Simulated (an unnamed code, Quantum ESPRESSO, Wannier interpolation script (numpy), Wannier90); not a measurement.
# Fe: intrinsic Hall effects, part 3 of 4

How large a transverse current does the Berry curvature of Fe drive, and how does it follow the filling?

Quantum ESPRESSO and Wannier90; PBE, plane waves, spinors with spin–orbit coupling; Wannier interpolation.

So far. Step 2 (Self-consistent run): The run ends ferromagnetic, in the typed pattern.

## (10) Berry-phase sums

Level of this step: Wannier interpolation of PBE plane-wave DFT on spinors with spin-orbit coupling, PseudoDojo norm-conserving fully relativistic potentials; rigid bands, intrinsic parts; majority spin along the axis (Wannier interpolation script (numpy)).

Now the model is summed over the zone. Several meshes show the convergence; the finer ones use the symmetry of the state to skip equivalent points.

A script takes Wannier90's subspace and gauge as they are, with no iterations of its own, and reads the exact spin matrices. Pairs of states closer than 0.02 eV are damped in the spin and orbital sums (the key broadening serves the optics alone). Meshes are rounded to multiples of the Wannier mesh, and the results are averaged over the point group, which imposes its zeros and equalities. The key l_leaves_out drops the listed p shells from the orbital operator. Vectors are given as (σ_yz, σ_zx, σ_xy). The axis is that of the majority spin, which the programs print as a positive magnetization (up less down electrons); the magnetic moment of electrons points against their spin, so papers that count along it give the other sign.

The input, berry.in:

```
seed = w
model = wannier90
reduce_mesh = true
fermi_energy = 18.33788
temperature = 300
threads = 16
electrons = 8
moments = -0.000 -0.000 2.242
meshes = 49 49 49  105 105 105  154 154 154
outer_window = 9.77 70.02
frozen_window = 9.77 21.34
l_leaves_out = 2  # p shells of the metals
broadening = 0.05
plane = -0.0 -0.5 -0.5  0 1 0  0 0 1
plane_points = 61
node_window = 0.2
node_mesh = 14
```

The run is started by

```
$ python berry.py berry.in
```

Log:

```text
Wannier interpolation of Berry-phase quantities

 bands 38, functions 18, k-points 343 (7 7 7), neighbours 12
 states in the outer window: 30 to 37; frozen: 10 to 12
 subspace: Omega_I = 9.9161 A^2 [...]; least singular value of the projections 2.34e-01; [...]; share on the trial orbitals 0.9850
 total spread 18.1005 A^2
   n      centre (A)                     spread (A^2)
   1    0.0000    0.0000    0.0000     1.6053
   2    0.0000    0.0000    0.0000     1.6405
   3    0.0000    0.0000    0.0000     1.5606
   4    0.0000    0.0000    0.0000     1.5918
   5    0.0000    0.0000    0.0000     1.5606
   6    0.0000    0.0000    0.0000     1.5919
[...]
sums are averaged over 16 operations of the point group (8 with time reversal)
 Fermi level of the model for 8 electrons at 300 K: 18.3397 eV (+2 meV from the typed one)
 model ready after 9 s

 anomalous Hall conductivity at the Fermi level (S/cm)
   mesh            T = 0: yz          zx          xy    |  T: yz          zx          xy       seconds   points summed
   49   49   49          0.0         0.0      -820.6  |         0.0         0.0      -753.7      11.0    117649
  105  105  105          0.0         0.0      -808.7  |         0.0         0.0      -737.2       9.9     98784
  154  154  154          0.0         0.0      -751.3  |         0.0         0.0      -715.5      25.4    286062
 mesh 49 49 49: spin Hall z:xy x:yz y:zx     118.3     589.8     579.4; orbital    2076.8    2067.7    2094.7; Nernst   0.000   0.000  -0.017
 mesh 105 105 105: spin Hall z:xy x:yz y:zx     115.1     648.6     654.5; orbital    2068.1    2071.5    2069.5; Nernst   0.000   0.000   0.158
 mesh 154 154 154: spin Hall z:xy x:yz y:zx     110.7     607.3     614.0; orbital    2069.6    2072.0    2073.7; Nernst   0.000   0.000   0.199
 largest part removed by the averaging on the shifted mesh 49 49 49 (noise of model and mesh): ahc 2, shc 197, ohc 19

 at the Fermi level, T = 300 K: states below 8.000, density of states 0.996 /eV a cell
 anomalous Nernst conductivity yz zx xy (A/(m K)):     0.000     0.000     0.199
 plasma energies xx yy zz (eV):    6.457    6.457    6.438
 spin moment of the model (muB):    0.000    0.000    2.227
 orbital moment about the atoms (muB):   0.0000   0.0000   0.0553
 spin Hall conductivity ((hbar/e) S/cm); rows current, columns field
   x         0.0        0.0        0.0
             0.0        0.0      607.3
             0.0     -614.0        0.0
   y         0.0        0.0     -607.3
             0.0        0.0        0.0
           614.0        0.0        0.0
   z         0.0      110.7        0.0
          -110.7        0.0        0.0
             0.0        0.0        0.0
 orbital (atom-centred) Hall conductivity ((hbar/e) S/cm); rows current, columns field
   x         0.0        0.0        0.0
             0.0        0.0     2072.0
             0.0    -2073.7        0.0
   y         0.0        0.0    -2072.0
             0.0        0.0        0.0
          2073.7        0.0        0.0
   z         0.0     2069.6        0.0
         -2069.6        0.0        0.0
             0.0        0.0        0.0
[...]
curvature map on 61 x 61 points: largest |Omega| x y z (A^2)        2.6        2.6       13.6

 touching points of neighbouring bands within 0.2 eV: 16 found (5 s; the search isn't exhaustive)
    k (fractional)              lower band  E-EF (eV)  Chern number
  -0.4593   0.4593   0.2585        7       0.162 line or unresolved
   0.4593  -0.4593   0.2585        7       0.162 line or unresolved
  -0.4724  -0.4724   0.4724        6       0.077       +1
   0.2562  -0.2562   0.4515        7       0.139 line or unresolved
  -0.2562   0.2562   0.4515        7       0.139 line or unresolved
  -0.3949   0.3949   0.2279        7      -0.124 line or unresolved
   0.3949  -0.3949   0.2279        7      -0.124 line or unresolved
   0.3980  -0.3980   0.2300        7      -0.106 line or unresolved
  -0.3980   0.3980   0.2300        7      -0.106 line or unresolved
  -0.4395   0.4395   0.2519        7       0.096 line or unresolved
   0.4395  -0.4395   0.2519        7       0.096 line or unresolved
  -0.2617   0.2617  -0.4738        7       0.195 line or unresolved
   0.2617  -0.2617  -0.4738        7       0.195 line or unresolved
   0.4664  -0.4664   0.2602        7       0.180 line or unresolved
   0.4294  -0.4294   0.2475        7       0.054 line or unresolved
  -0.4294   0.4294   0.2475        7       0.054 line or unresolved

 done after 64 s
```

The job ended after 65 s (16 threads of Arm Neoverse N1, shared host; peak memory 0.49 GiB).

The model follows the run's bands within 1.5 eV of the Fermi energy to 7.1 meV r.m.s. and 55 meV at worst, inside the 50 and 400 meV that were set as limits.

On the meshes from coarse to fine the Hall conductivity along the spin axis at 300 K reads -754, -737 and -715 S/cm. The last step changes it by about 3 %, in the same direction as the step before and not much less, so it is still drifting.

On the meshes from coarse to fine the spin Hall component z:xy at 300 K reads 118, 115 and 111 (hbar/e) S/cm. The last step changes it by about 4 %, in the same direction as the step before and not much less, so it is still drifting.

T = 300 K, mesh [154, 154, 154]. Anomalous Hall conductivity, xy against shift of the Fermi energy, zero at the neutral filling:

```
shift of the Fermi energy (eV)  anomalous Hall conductivity, xy (S/cm)
                         -1.50                                     579
                         -1.25                                   -1068
                         -1.00                                   -1312
                         -0.75                                     399
                         -0.50                                    -110
                         -0.25                                    -698
                          0.00                                    -715
                          0.25                                    -652
                          0.50                                    -419
                          0.75                                    -385
                          1.00                                    -367
                          1.25                                    -387
                          1.50                                    -446
```

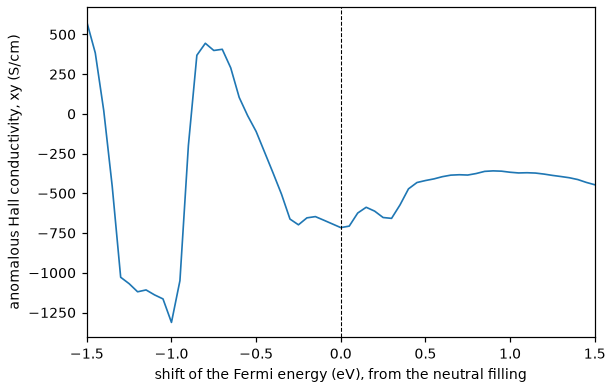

Anomalous Hall conductivity, xy, plotted against shift of the Fermi energy.

T = 300 K, mesh [154, 154, 154]. Spin Hall conductivity, z:xy against shift of the Fermi energy, zero at the neutral filling:

```
shift of the Fermi energy (eV)  spin Hall conductivity, z:xy ((hbar/e) S/cm)
                          -1.4                                          -221
                          -1.2                                         -96.2
                          -1.0                                           494
                          -0.8                                          37.6
                          -0.6                                          30.5
                          -0.4                                          16.4
                          -0.2                                            40
                           0.0                                           111
                           0.2                                            64
                           0.4                                         -32.3
                           0.6                                         -68.3
                           0.8                                         -57.4
                           1.0                                         -35.7
                           1.2                                         -15.5
                           1.4                                          17.5
```

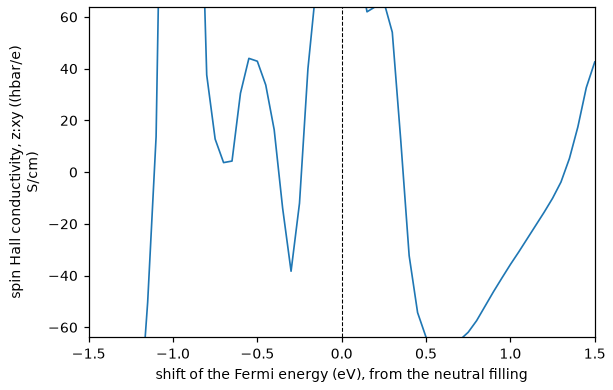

Spin Hall conductivity, z:xy against shift of the Fermi energy.

The orbital current is built from atom-centred L of d and f shells and p of p-block atoms; its size, and at times its sign, hang on that choice and on the model.

T = 300 K, mesh [154, 154, 154]. Orbital Hall conductivity, z:xy against shift of the Fermi energy, zero at the neutral filling:

```
shift of the Fermi energy (eV)  orbital Hall conductivity, z:xy ((hbar/e) S/cm)
                         -1.50                                             3580
                         -1.25                                             3286
                         -1.00                                             3005
                         -0.75                                             2188
                         -0.50                                             2192
                         -0.25                                             2206
                          0.00                                             2070
                          0.25                                             1848
                          0.50                                             1691
                          0.75                                             1697
                          1.00                                             1662
                          1.25                                             1618
                          1.50                                             1641
```

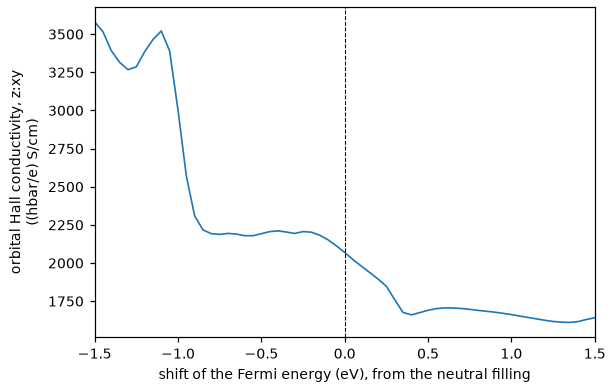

Orbital Hall conductivity, z:xy against shift of the Fermi energy.

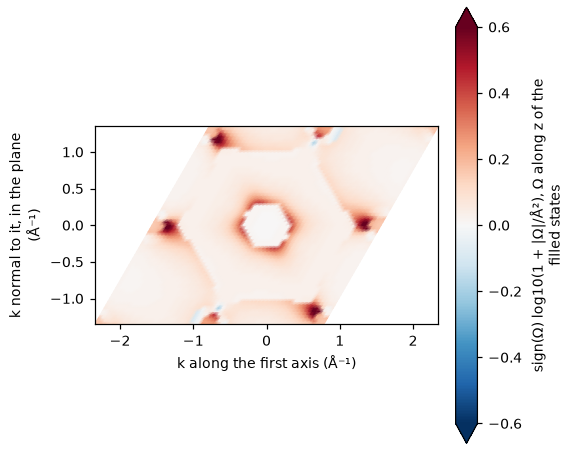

Sign(Ω) log10(1 + |Ω|/Å²), Ω along z of the filled states over k along [0.0, 1.0, 0.0] and k along [0.0, 0.0, 1.0].

Touching points found near the Fermi energy:

```
     k1       k2       k3  lower band of the model  E - EF (eV)  Chern number (0: line or unresolved)
-0.4593   0.4593   0.2585                        7        0.162                                     0
 0.4593  -0.4593   0.2585                        7        0.162                                     0
-0.4724  -0.4724   0.4724                        6        0.077                                     1
 0.2562  -0.2562   0.4515                        7        0.139                                     0
-0.2562   0.2562   0.4515                        7        0.139                                     0
-0.3949   0.3949   0.2279                        7       -0.124                                     0
 0.3949  -0.3949   0.2279                        7       -0.124                                     0
  0.398   -0.398     0.23                        7       -0.106                                     0
 -0.398    0.398     0.23                        7       -0.106                                     0
-0.4395   0.4395   0.2519                        7        0.096                                     0
 0.4395  -0.4395   0.2519                        7        0.096                                     0
-0.2617   0.2617  -0.4738                        7        0.195                                     0
 0.2617  -0.2617  -0.4738                        7        0.195                                     0
 0.4664  -0.4664   0.2602                        7         0.18                                     0
 0.4294  -0.4294   0.2475                        7        0.054                                     0
-0.4294   0.4294   0.2475                        7        0.054                                     0
```

Lorentzian half width 0.05 eV; sound only where both levels lie in the frozen window. The interband conductivity by photon energy:

```
photon energy (eV)  Re xx = Re yy (S/cm)  Re zz (S/cm)  Re xy (S/cm)  Im xy (S/cm)
             0.000                  2050          2162          -676             0
             0.500                  3122          3127          -351          -229
             1.000                  4656          4671          -285          -313
             1.500                  5031          5033          -149          -294
             2.000                  5942          5934          -124          -286
             2.500                  7528          7508           -16          -399
             3.000                  9639          9594           127          -237
             3.500                  8679          8683           151          -157
             4.000                  4564          4562            80           -41
             4.500                  3147          3148            56           -56
             5.000                  3585          3581            64           -87
             5.500                  2934          2935            91           -64
             6.000                  2442          2442           101           -55
```

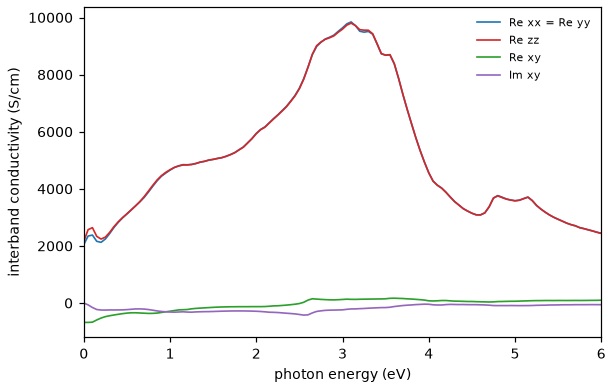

Interband conductivity against photon energy.

(Part 3 of 4 ends here.)

[Logs and program files are shortened in this print: banners, set-up blocks, solver, clock and traceback lines can be left out without a mark of their own.]

[Logs are printed without paths, hosts, clocks, repeated set-up lines and the standing remarks that a program may print on its own settings, such as how far it seeks lower states.]

[Hosts, paths, dates, database ids (printed as entryN), source tags and the programs' standing remarks are cut or masked in the printed files.]

[Where a cell is said to come from a database of computed structures, the database is the Materials Project.]

[Lattice constants of own cells that a recipe calls measured were typed without a cited source.]

[This study's Quantum ESPRESSO runs used version 7.5.]
